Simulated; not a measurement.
# Direct or indirect: AlP (F-43m)

Space group F-43m (No. 216). a = 5.451 Å, b = 5.451 Å, c = 5.451 Å, α = 90.00°, β = 90.00°, γ = 90.00°
```json
{"atom": "P", "site": "4c", "symmetry": "-43m", "x": "0.2500", "y": "0.2500", "z": "0.2500"}
{"atom": "Al", "site": "4a", "symmetry": "-43m", "x": "0.0000", "y": "0.0000", "z": "0.0000"}
```

Method: PBE, independent particles, without spin-orbit coupling, line width 0.1 eV (Gaussian). The band structure gives a fundamental gap of 1.57 eV. The spectrum of vertical transitions near the edge:

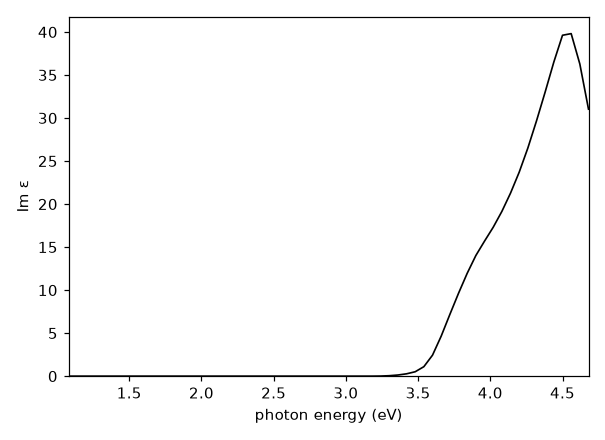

Q: Is the gap direct or indirect, and about where do vertical transitions set in?

A: Indirect, by the band path, whose least direct gap is 3.35 eV. The curves fit this: they stay near zero above 1.57 eV and rise only from about 3.3 eV, though a forbidden direct transition would look alike. Lines are broadened by 0.1 eV, which spreads the edge, and phonons, which would give weak absorption from the fundamental gap up, are left out.

What the underlying runs cost (PBE, AlP, 2 atoms, k-mesh 7×7×7, cutoff 420 eV), all on 4 threads of Intel Xeon Platinum 8375C at 2.90GHz (Ice Lake), shared host:

| run | dense mesh | wall time |
| --- | --- | --- |
| SCF and bands | – | 0.55 s |
| SCF and optical response | 8×8×8 | 2.2 s |

[Logs are printed without paths, hosts, clocks, repeated set-up lines and the standing remarks that a program may print on its own settings, such as how far it seeks lower states.]
